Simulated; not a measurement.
# Vibrational modes of CdGeAs₂

CdGeAs₂ in the tetragonal space group I4̄2d, with a = 5.973 Å and c = 11.303 Å. The arrows show how the atoms move in three of the vibrations at the zone centre; half a period later all arrows turn round. Modes computed with PBE+D3(BJ) by linear response, at the computed lattice constants.

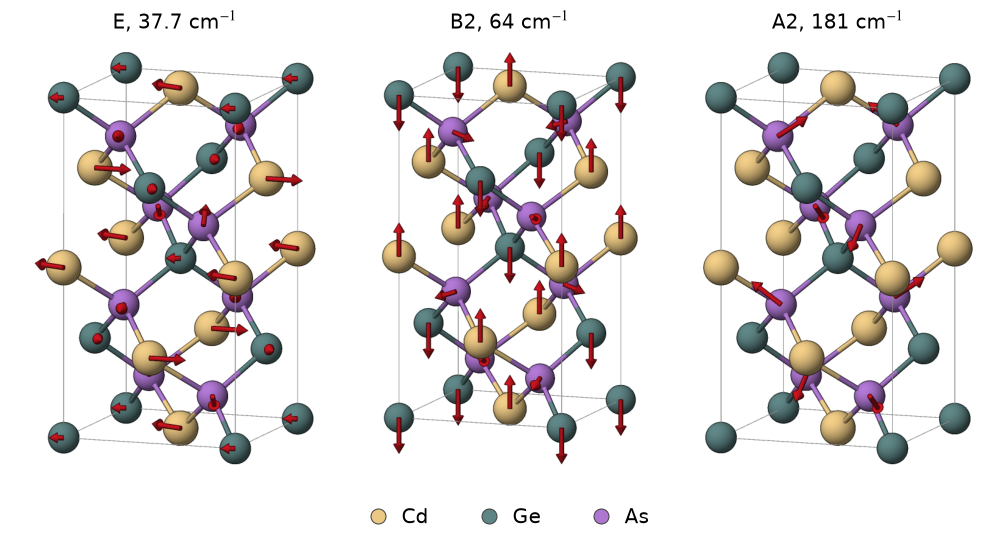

- The E mode at 37.7 cm⁻¹ is twofold, so the motion can also point elsewhere; in it Cd has 60 % of the kinetic energy.
- The B2 mode at 64 cm⁻¹: Cd has 42 % of the kinetic energy.
- The A2 mode at 181 cm⁻¹: only As atoms move.

Run time: 16 s on 1 × NVIDIA GB200 (shared by up to 2 runs) with 16 threads of Arm Neoverse V2, shared host (DFPT phonons, PBE+D3(BJ), CdGeAs2, 8 atoms, k-mesh 8×8×8, cutoff 420 eV).
